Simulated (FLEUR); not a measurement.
System: GdO, space group F-43m (No. 216).

Starting cell:
```
CELL_PARAMETERS angstrom
0.00000 2.70000 2.70000
2.70000 0.00000 2.70000
2.70000 2.70000 0.00000
ATOMIC_POSITIONS crystal
Gd 0.00000 0.00000 0.00000
O 0.75000 0.75000 0.75000
```

Computed with FLEUR MaX-R8.1 (later development tree): all-electron LAPW DFT, collinear spins; energies at scaled volumes of the given cell, shape and fractions fixed, counted from the fit's minimum, third-order Birch-Murnaghan fit. Level: PBE, collinear spin.

- k mesh: 9×9×9
- occupations: Fermi–Dirac
- smearing width: 0.05 eV
- potentials: all electron
- program settings: basis FLAPW, kmax 4.62 1/bohr

Predict the energy against volume. The volume takes the values 18.50, 18.90, 19.68, 20.47, 20.86 Å³/atom.

A third-order Birch–Murnaghan fit gives V0 = 19.55 Å³/atom, B0 = 94.4 GPa and B′ = 4.3. The energy is 18.08 meV/atom at volume 18.50 Å³/atom and 23.37 meV/atom at 20.86 Å³/atom; the lowest computed point is at volume 19.68 Å³/atom (0.31 meV/atom).

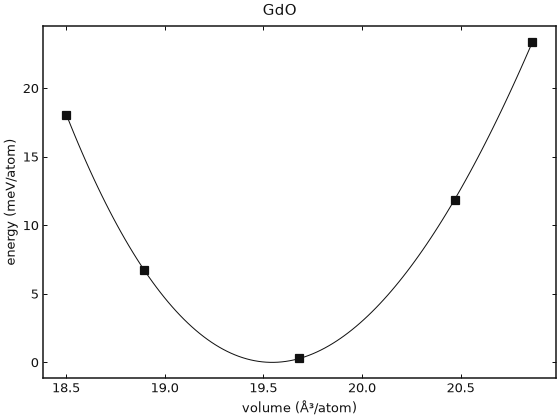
